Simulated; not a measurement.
Single-point calculation, with input and output: Sn2SiO2

System: Sn2SiO2 (slab, 5 atoms in the cell).
Method: DFT, PBE, dispersion d3bj, plane waves, PAW, PAW set soft_1, spin-polarised.

The structure derives from a Materials Project entry. Figures and captions count atoms from 1; the log counts them from 0 in places.

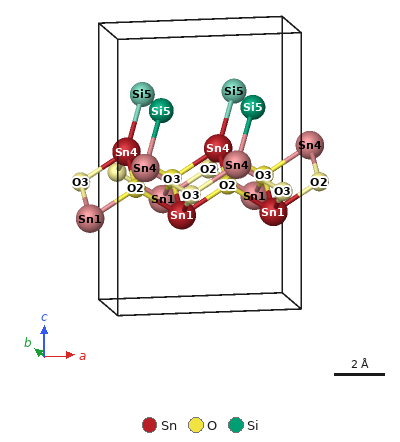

*The input geometry (ball-and-stick view of the 2 × 1 repeat of the cell, with the vacuum cut short, seen slightly off an axis; neighbours outside the cell are drawn fainter; atoms are numbered from 1 in the order of the input).*

Near neighbours in the crystal (not all of them lie inside the picture): Sn has 4 O at 2.25 Å; O has 4 Sn at 2.25 Å; Sn has 4 O at 2.25 Å and 1 Si at 2.71 Å; Si has 1 Sn at 2.71 Å.

Key numbers:

- outcome: converged
- electrons treated: 44
- free energy: −13817.4967 eV
- Fermi energy: 0.444 eV
- gap on the k-point mesh: none (metallic)
- net moment of the cell: 0.27 μB
- integrated absolute moment: 0.31 μB
- largest force (length of the vector): 0.414 eV/Å
- hardware: 1 thread of Arm Neoverse V1, 24 GiB of memory available, shared host
- wall time: 65 s
- peak memory: 0.56 GiB

Settings chosen away from the usual ones: accuracy set to low; scf.convergence.dr2_threshold set to 0.0001. These settings are looser than, or depart from, a standard set-up, so the numbers are not reference values for this system. Warnings of the run: the SCF threshold is loose for the printed forces; the state was not tested for a lower one. The input asks for low accuracy.

The input:
```yaml
crystal:
  lattice:
    - [3.8201629938, 0.0, 0.0]
    - [0.0, 3.8201629938, 0.0]
    - [0.0, 0.0, 17.8630415395]
  atoms:
    - { symbol: Sn, position: [0.75, 0.25, 0.2239260314] }
    - { symbol: O, position: [0.25, 0.25, 0.2900693456] }
    - { symbol: O, position: [0.75, 0.75, 0.2900693456] }
    - { symbol: Sn, position: [0.25, 0.75, 0.3562126598] }
    - { symbol: Si, position: [0.5, 1.125, 0.4732981379], spin: 2.0 }
basis:
  ecutwfc: 420
kpoints:
  mp_grid: { grid: [7, 7, 1] }
hamiltonian:
  xc: pbe
  pseudopotentials: { kind: paw, paw: { folder: soft_1 } }
  dispersion: d3bj
scf:
  occupations: { method: gaussian, width: 0.05 }
  convergence: { dr2_threshold: 0.0001 }
output:
  forces: true
  eigenvalues: true
magnetization:
  spin_polarized: true
efield:
  axis: 3
  dipole_correction: true
  ramp_width: 0.04
accuracy: low
```

Launched with:
```bash
dft run input.yaml --threads 1 --pin off --max-ram 3072MiB --backend cpu --events-out ev --progress --plain --runs-dir out
```

What the program printed:
```
Warning: scf.convergence.dr2_threshold = 1e-4 eV is looser than this run's default, which is 1e-7 eV or tighter. The error in the forces grows as the threshold's square root, so leave the key out unless less accurate forces are enough
Engine: dft, aarch64-unknown-linux-gnu
Pseudopotentials: kind: paw
Pseudopotential: Sn, paw, valence charge 14, recommended cutoff 420 eV (normal), [file]
Pseudopotential: O, paw, valence charge 6, recommended cutoff 420 eV (normal), [file]
Pseudopotential: Si, paw, valence charge 4, recommended cutoff 420 eV (normal), [file]
Functional definition: PBE
  parameter kappa = 0.804
  parameter beta = 0.06672455060314922
  exchange = pbe_x(kappa = kappa, mu = beta*pi^2/3)
  correlation = pbe_c(beta = beta)
Crystal: 5 atoms, lattice volume = 260.687 Å³
Basis set: ecut = 420 eV, 5099 PW (Γ), exchange–correlation on 54×54×240 points (8 copies of the dense FFT grid, shifted against one another)
Bands: 28, of which v1, the nominal top of the filled ones, is band 22 counted from 1 (21 counted from 0)
Symmetry: 1 space group operations
k-points: 25 of 49 (time reversal used)
Non-local potential: Sn, projectors of the file, l = 0: 2, l = 1: 2, l = 2: 2, l = 3: 1
Non-local potential: O, projectors of the file, l = 0: 2, l = 1: 2, l = 2: 1
Non-local potential: Si, projectors of the file, l = 0: 2, l = 1: 2, l = 2: 1
PAW form: soft (Blöchl's): semilocal exchange-correlation on the pseudo side does not see the compensation charge
PAW one-centre angular grid: Sn, 590 points (default); XC on 64 Gauss nodes
PAW one-centre angular grid: O, 110 points (default); XC on 64 Gauss nodes
PAW one-centre angular grid: Si, 110 points (default); XC on 64 Gauss nodes
Initial density: superposition of atomic densities (neutral atoms: chi_scale 0, normalization atom)
Starting moments: Σ|m| = 2 μB on 1 of 5 sites
Initial wavefunctions: pseudopotential atomic-orbital guess
Functional: x = pbe(κ = 0.804, μ = 0.2195149727645171), c = pbe(β = 0.06672455060314922)
SCF iter   1: F=—  HF=-13820.922324 eV  |F-HF|=—  |Δ(HF+E_count)|=         —  Δρ=3.71e-2 (↑3.71e-2 ↓3.70e-2)  dr2=1.64e1  dr2_m=1.61e-1  M=0.788 μB ∫|m|=0.899 μB  β_m=0.30  ethr=3.10e-3  p=-0.000 e·Å  D=-1.59e-6 V/Å  ΔV_dip=0.00 eV  dr2_dipole=1.55e-2  V_vac-E_F(+/−)=5.24/5.24 eV  ⟨swp⟩=8.4  Hψ=7159  notcnv=0
efield: sawtooth ramp at fractional position 0.8286 (placed from the atoms, in the widest stretch of the axis that holds none; the zero of the levels goes with the place), width 0.0400; the density the first Hamiltonian is built on has a dipole p = -0.000 e·Å; the dipole correction subtracts the counter field D = -1.59e-6 V/Å, which shifts the + side's vacuum level by +0.00 eV against the − side's; the planar-averaged density in the ramp window peaks in size at 1.9e-6 e/Å³
preconditioner: auto → LDOS  [metal: Δε(μ)=0.014 eV  Ē_g=16.130 eV  σ=0.050 eV  W_gap=0.16  n_scr=38 (ndim 8)  ℏωp=14.5 eV  f_vac=0.542  D(μ)=3.68/eV (n_scr^D=8)]
spin=Collinear: LDOS preconditioning applied to the charge; magnetization (m = ρ↑ − ρ↓) channel mixes plain (no charge-response kernel on spin).
SCF iter   2: F=—  HF=-13818.237842 eV  |F-HF|=—  |Δ(HF+E_count)|=    2.68e0  Δρ=1.94e-2 (↑1.94e-2 ↓1.91e-2)  dr2=4.93e0  dr2_m=1.07e-1  M=0.620 μB ∫|m|=0.756 μB  β_m=0.30  ethr=3.10e-3  p=-0.134 e·Å  D=-9.30e-2 V/Å  ΔV_dip=1.66 eV  dr2_dipole=1.78e-1  V_vac-E_F(+/−)=5.18/3.51 eV  ⟨swp⟩=2.9  Hψ=2753  notcnv=0  defer=78  κ⁻¹=1.0e0(r=1)
preconditioner: auto → Resta (q_TF=auto, 2.028 Å⁻¹)  ε∞=2.6  [insulator: Δε(μ)=0.062 eV  Ē_g=8.067 eV  σ=0.050 eV  W_gap=0.51  n_scr=38 (ndim 8)  ℏωp=10.3 eV  f_vac=0.546  D(μ)=1.78/eV (n_scr^D=6)  ε∞_Penn≈2.6  vacuum switching on, ρ_ref=4.7e-3 e/Å³]
spin=Collinear: Resta preconditioning applied to the charge; magnetization (m = ρ↑ − ρ↓) channel mixes plain (no charge-response kernel on spin).
SCF iter   3: F=—  HF=-13817.370998 eV  |F-HF|=—  |Δ(HF+E_count)|=   8.67e-1  Δρ=9.22e-3 (↑8.73e-3 ↓9.22e-3)  dr2=4.20e-1  dr2_m=5.79e-2  M=0.588 μB ∫|m|=0.706 μB  β_m=0.30  ethr=3.10e-3  p=-0.109 e·Å  D=-7.56e-2 V/Å  ΔV_dip=1.35 eV  dr2_dipole=1.43e-3  V_vac-E_F(+/−)=4.80/3.45 eV  ⟨swp⟩=3.0  Hψ=2732  notcnv=0  defer=76  κ⁻¹=9.6e-2(r=2)
SCF iter   4: F=—  HF=-13817.387998 eV  |F-HF|=—  |Δ(HF+E_count)|=   1.70e-2  Δρ=5.93e-3 (↑5.73e-3 ↓5.93e-3)  dr2=1.45e-1  dr2_m=3.69e-2  M=0.525 μB ∫|m|=0.623 μB  β_m=0.30  ethr=9.55e-4  p=-0.091 e·Å  D=-6.31e-2 V/Å  ΔV_dip=1.13 eV  dr2_dipole=7.78e-4  V_vac-E_F(+/−)=4.95/3.82 eV  ⟨swp⟩=2.2  Hψ=2028  notcnv=0  defer=79  κ⁻¹=7.9e-3(r=3)
SCF iter   5: F=—  HF=-13817.418178 eV  |F-HF|=—  |Δ(HF+E_count)|=   3.02e-2  Δρ=3.58e-3 (↑3.48e-3 ↓3.58e-3)  dr2=1.73e-2  dr2_m=2.33e-2  M=0.481 μB ∫|m|=0.561 μB  β_m=0.30  ethr=3.28e-4  p=-0.081 e·Å  D=-5.59e-2 V/Å  ΔV_dip=1.00 eV  dr2_dipole=2.98e-5  V_vac-E_F(+/−)=4.98/3.98 eV  ⟨swp⟩=3.0  Hψ=2009  notcnv=0  defer=79  κ⁻¹=4.0e-4(r=4)
SCF iter   6: F=—  HF=-13817.448645 eV  |F-HF|=—  |Δ(HF+E_count)|=   3.05e-2  Δρ=2.80e-3 (↑2.80e-3 ↓2.72e-3)  dr2=5.79e-3  dr2_m=1.73e-2  M=0.393 μB ∫|m|=0.472 μB  β_m=0.30  ethr=3.92e-5  p=-0.079 e·Å  D=-5.51e-2 V/Å  ΔV_dip=0.98 eV  dr2_dipole=1.27e-4  V_vac-E_F(+/−)=4.94/3.96 eV  ⟨swp⟩=2.0  Hψ=2258  notcnv=0  defer=80  κ⁻¹=9.4e-5(r=5)
SCF iter   7: F=—  HF=-13817.467931 eV  |F-HF|=—  |Δ(HF+E_count)|=   1.93e-2  Δρ=2.13e-3 (↑2.13e-3 ↓2.12e-3)  dr2=1.00e-3  dr2_m=1.06e-2  M=0.368 μB ∫|m|=0.435 μB  β_m=0.30  ethr=1.32e-5  p=-0.078 e·Å  D=-5.40e-2 V/Å  ΔV_dip=0.96 eV  dr2_dipole=1.70e-7  V_vac-E_F(+/−)=4.90/3.93 eV  ⟨swp⟩=2.0  Hψ=1915  notcnv=0  defer=80  κ⁻¹=1.5e-5(r=6)
SCF iter   8: F=—  HF=-13817.479826 eV  |F-HF|=—  |Δ(HF+E_count)|=   1.19e-2  Δρ=1.60e-3 (↑1.60e-3 ↓1.57e-3)  dr2=6.07e-4  dr2_m=5.89e-3  M=0.367 μB ∫|m|=0.420 μB  β_m=0.82  ethr=2.28e-6  p=-0.078 e·Å  D=-5.38e-2 V/Å  ΔV_dip=0.96 eV  dr2_dipole=2.94e-5  V_vac-E_F(+/−)=4.88/3.91 eV  ⟨swp⟩=2.1  Hψ=1928  notcnv=0  defer=80
Mixer restart at iter 8: flushing history
spin-set hold released at iteration 8 (site moments contracting): the magnetisation degrees of freedom join the quasi-Newton model from the next iteration; the mixer history was flushed
SCF iter   9: F=—  HF=-13817.493746 eV  |F-HF|=—  |Δ(HF+E_count)|=   1.39e-2  Δρ=6.10e-4 (↑5.96e-4 ↓6.10e-4)  dr2=8.79e-5  dr2_m=8.58e-4  M=0.349 μB ∫|m|=0.383 μB  β_m=1.20  ethr=1.38e-6  p=-0.076 e·Å  D=-5.31e-2 V/Å  ΔV_dip=0.95 eV  dr2_dipole=1.63e-6  V_vac-E_F(+/−)=4.83/3.88 eV  ⟨swp⟩=3.0  Hψ=2450  notcnv=0  defer=80  κ⁻¹=1.0e0(r=1)
density mixer auto → broyden: no gap read (density of states about μ 0.48 of a free-electron gas's, 38 screened modes)
SCF iter  10: F=—  HF=-13817.496443 eV  |F-HF|=—  |Δ(HF+E_count)|=   2.70e-3  Δρ=1.85e-4 (↑1.85e-4 ↓1.59e-4)  dr2=8.00e-5  dr2_m=6.26e-5  M=0.315 μB ∫|m|=0.350 μB  β_m=1.20  ethr=2.00e-7  p=-0.077 e·Å  D=-5.33e-2 V/Å  ΔV_dip=0.95 eV  dr2_dipole=8.01e-6  V_vac-E_F(+/−)=4.81/3.86 eV  ⟨swp⟩=15.7  Hψ=9045  notcnv=0  κ⁻¹=1.2e-1(r=2)
SCF iter  11: F=—  HF=-13817.496604 eV  |F-HF|=—  |Δ(HF+E_count)|=   1.61e-4  Δρ=1.19e-4 (↑1.19e-4 ↓1.03e-4)  dr2=4.78e-5  dr2_m=2.33e-5  M=0.301 μB ∫|m|=0.337 μB  β_m=1.20  ethr=1.82e-7  p=-0.076 e·Å  D=-5.30e-2 V/Å  ΔV_dip=0.95 eV  dr2_dipole=4.82e-7  V_vac-E_F(+/−)=4.81/3.86 eV  ⟨swp⟩=9.1  Hψ=6036  notcnv=0  κ⁻¹=3.6e-3(r=3)
SCF iter  12: F=—  HF=-13817.496693 eV  |F-HF|=—  |Δ(HF+E_count)|=   8.86e-5  Δρ=6.30e-5 (↑6.30e-5 ↓5.91e-5)  dr2=2.47e-5  dr2_m=5.57e-6  M=0.287 μB ∫|m|=0.323 μB  β_m=1.20  ethr=1.09e-7  p=-0.076 e·Å  D=-5.29e-2 V/Å  ΔV_dip=0.94 eV  dr2_dipole=3.41e-8  V_vac-E_F(+/−)=4.80/3.86 eV  ⟨swp⟩=9.2  Hψ=6363  notcnv=0  κ⁻¹=1.3e-3(r=4)
SCF iter  13: F=—  HF=-13817.496717 eV  |F-HF|=—  |Δ(HF+E_count)|=   2.35e-5  Δρ=2.30e-5 (↑2.30e-5 ↓2.09e-5)  dr2=4.77e-6  dr2_m=5.36e-7  M=0.277 μB ∫|m|=0.309 μB  β_m=1.20  ethr=5.62e-8  p=-0.076 e·Å  D=-5.30e-2 V/Å  ΔV_dip=0.95 eV  dr2_dipole=6.56e-8  V_vac-E_F(+/−)=4.81/3.86 eV  ⟨swp⟩=9.1  Hψ=6135  notcnv=0  κ⁻¹=3.3e-4(r=5)
SCF iter  14: F=—  HF=-13817.496718 eV  |F-HF|=—  |Δ(HF+E_count)|=   1.14e-6  Δρ=8.68e-6 (↑8.68e-6 ↓8.56e-6)  dr2=1.06e-6  dr2_m=4.11e-8  M=0.273 μB ∫|m|=0.305 μB  β_m=1.20  ethr=1.08e-8  p=-0.076 e·Å  D=-5.31e-2 V/Å  ΔV_dip=0.95 eV  dr2_dipole=3.36e-9  V_vac-E_F(+/−)=4.81/3.86 eV  ⟨swp⟩=6.7  Hψ=4958  notcnv=0  κ⁻¹=1.5e-4(r=6)
SCF iter  15: F=-13817.496718 eV  HF=-13817.496718 eV  |F-HF|=1.58e-8  |Δ(HF+E_count)|=   2.57e-8  Δρ=5.44e-6 (↑4.61e-6 ↓5.44e-6)  dr2=2.52e-7  dr2_m=2.25e-8  M=0.272 μB ∫|m|=0.304 μB  ethr=2.42e-9  p=-0.077 e·Å  D=-5.31e-2 V/Å  ΔV_dip=0.95 eV  dr2_dipole=8.02e-9  V_vac-E_F(+/−)=4.81/3.86 eV  ⟨swp⟩=4.5  Hψ=4177  notcnv=0
SCF 1 converged in 15 iterations: F = -13817.496718 eV  dr2 = 2.52e-7
  greatest PAW one-centre occupation: 0.993 electrons in one spin orbital (limit 2), on the Sn atom at site 0 (counted from 0), in its partial waves of l = 2
```

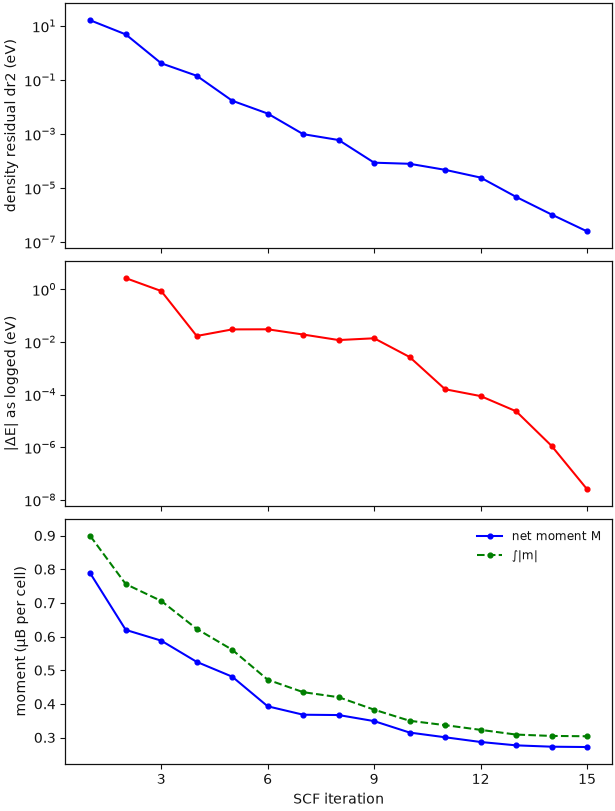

*Convergence of the self-consistent field: density residual dr2, size of the energy change and magnetic moment against the SCF iteration.*

The residual falls at every step. The net moment goes from 0.8 to 0.3 μB per cell.

```
this state was not tested for a lower state beside it, because the mixer in use, unlike msr1, does not test its closes by its own steps (another_mixer; see scf.mixing.algorithm and scf.lower_state_search)
SCF converged after 15 iterations
Magnetization: 0.2723 μB (22.1361 up, 21.8639 down)
Absolute magnetization: 0.3052 μB (∫|ρ↑−ρ↓|, with the PAW one-centre terms)
Spin contamination: 0.0089 ħ² per cell (⟨S²⟩ above its minimum at these occupations)
Per-site moments (μB) at R_I (Å): [(0.001103309687073536, 0.9264645912634056), (0.004259003575255591, 0.9264645912634056), (0.000686556140817114, 0.9264645912634056), (0.0009385942811493522, 0.9264645912634061), (0.10704504611463181, 1.1174653164006862)]
Free energy (F): -13817.496718 eV
Harris-Foulkes:  -13817.496718 eV  (|F-HF|=1.58e-8)
Internal energy: -13817.494420 eV  (E = F + TS)
E sigma→0 (E₀):  -13817.495569 eV
Entropy (-TS):   -0.002297 eV (-0.459 meV/atom)
Fermi energy:    0.444411 eV
Dipole field:    D = -0.053235 V/Å  (p = -0.076692 e·Å, saw-weighted, corrected)
Work function:   Φ+ = 4.8083 eV   Φ− = 3.8573 eV
Levels:          The Fermi level and band energies are counted from a zero that moves with the ramp; work functions are not
--- Per-component energies (eV) ---
  E_band       = -586.734568
  E_kinetic    = 705.121604
  E_local      = -22233.814713  (includes V_loc(G=0)·N_el)
  E_nonlocal   = 417.269573
  E_hartree    = 10822.571314
  E_xc         = -446.788311
  E_vxc        = -384.539028  (∫ρ·V_xc dr)
  E_paw        = -9574.884667  (= ΣΔE_a)
  E_vpaw       = -734.198627  (= ΣTr[D̂ρ^β])
  E_aug_tail   = 0.002140  (compensation charges beyond the density's cutoff)
  E_efield     = 0.002041  (sawtooth field / dipole correction)
  E_vefield    = -1.748456  (∫n·V_field dr)
  E_ewald      = 6493.936089
  E_disp       = -0.909490  (pairwise vdW)
  E_smearing   = -0.002297  (= −TS)
  E_closure    = -0.000000  (closes the sum)
  Σ components = -13817.496718   (vs F -13817.496718, Δ=0.00e0)
--- Forces (eV/Å), atoms counted from 1 ---
  atom   1  Sn     0.04023617     0.04508121     0.05788293
  atom   2  O     -0.15058052     0.28112723    -0.26422087
  atom   3  O      0.23431890    -0.12222353     0.10428947
  atom   4  Sn     0.06135578    -0.07549382     0.11987702
  atom   5  Si    -0.18519626    -0.12863550    -0.01798965
  max |Σ_I F_I| component: 1.61e-4 eV/Å
--- Band table (eV; the first three rows and the last of 50) ---
  k-point 0 ↑: bands = ["-21.8273", "-21.5556", "-21.5297", "-21.5238", "-21.5062", "-21.3768", "-21.2072", "-21.1933", "-21.1879", "-21.1748", "-19.7686", "-17.2800", "-8.8161", "-6.8669", "-5.7752", "-5.7689", "-4.1342", "-3.1769", "-2.7962", "-2.7892", "-1.1934", "0.9916", "1.6488", "2.1125", "2.4029", "3.4169", "4.1281", "4.2364"]
  k-point 1 ↑: bands = ["-21.8188", "-21.5698", "-21.5461", "-21.5132", "-21.5093", "-21.3640", "-21.2363", "-21.2093", "-21.1876", "-21.1648", "-19.6103", "-17.3757", "-8.6843", "-6.8696", "-5.7391", "-5.6420", "-4.5488", "-3.3789", "-2.9663", "-2.6603", "-1.2158", "0.4306", "1.5808", "2.2684", "2.6421", "3.8155", "4.0772", "4.4796"]
  k-point 2 ↑: bands = ["-21.7968", "-21.6319", "-21.5486", "-21.5176", "-21.5012", "-21.3388", "-21.2910", "-21.2143", "-21.1867", "-21.1546", "-19.2051", "-17.6636", "-8.3182", "-6.8438", "-5.7634", "-5.3034", "-5.1965", "-3.7932", "-3.4403", "-2.5344", "-1.5666", "-0.2636", "1.8130", "2.5550", "2.9180", "3.6063", "4.4620", "4.6253"]
  k-point 24 ↓: bands = ["-21.7784", "-21.7013", "-21.5400", "-21.5218", "-21.5002", "-21.3101", "-21.2981", "-21.2200", "-21.1986", "-21.1417", "-18.5989", "-18.0956", "-8.0279", "-7.2704", "-6.2020", "-5.2359", "-4.6331", "-3.9906", "-3.3731", "-2.2814", "-1.6136", "-0.2723", "1.3224", "2.0301", "2.4315", "4.2701", "4.7261", "5.2355"]
```
